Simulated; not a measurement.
# Valence band of GaS at several photon energies

GaS in the hexagonal space group P6₃/mmc; a = 3.585 Å and c = 15.500 Å. Computed with PBEsol (a plane-wave cutoff of 420 eV and 12 × 12 × 2 k-points); the density of states was taken on 12 × 12 × 4 k-points. Each shell's density of states is weighted with its atomic cross section and its angular factor (unpolarised light, analyser at 45°) and broadened (Gaussian of 0.15 eV, Lorentzian of 0.2 eV growing by 0.03 eV per eV of depth).

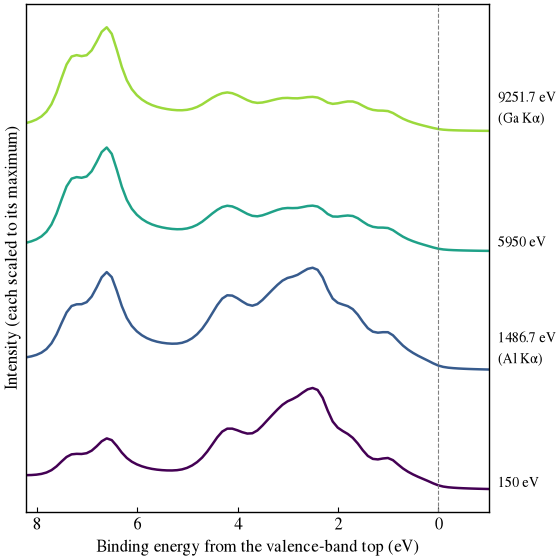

Shares of the plotted intensity:

```
    photon energy  S 3p (%)  Ga 4s (%)  Ga 3d (%)  S 3s (%)
           150 eV        71          4         19         4
1486.7 eV (Al Kα)        50         20          8        10
          5950 eV        22         49          2        14
9251.7 eV (Ga Kα)        15         58          1        14
```

Ga 4s gives 4 % of the plotted intensity at 150 eV and 58 % at 9251.7 eV. Other strong lines lie outside the plot: S 3s at 12.4 eV (with 5950 and 9251.7 eV photons) and Ga 3d at 14.8 eV. Measured levels of such inner shells lie deeper. With the lifetime broadening chosen here, their tails reach into the plot and count in the shares.

The levels are Kohn–Sham ones, so measured peaks can lie elsewhere, and satellites and background are missing.

Run time: 13 s on 4 threads of Arm Neoverse V1, shared host (SCF and DOS, PBEsol, GaS, 8 atoms, k-mesh 12×12×2, cutoff 420 eV, dense mesh 12×12×4).
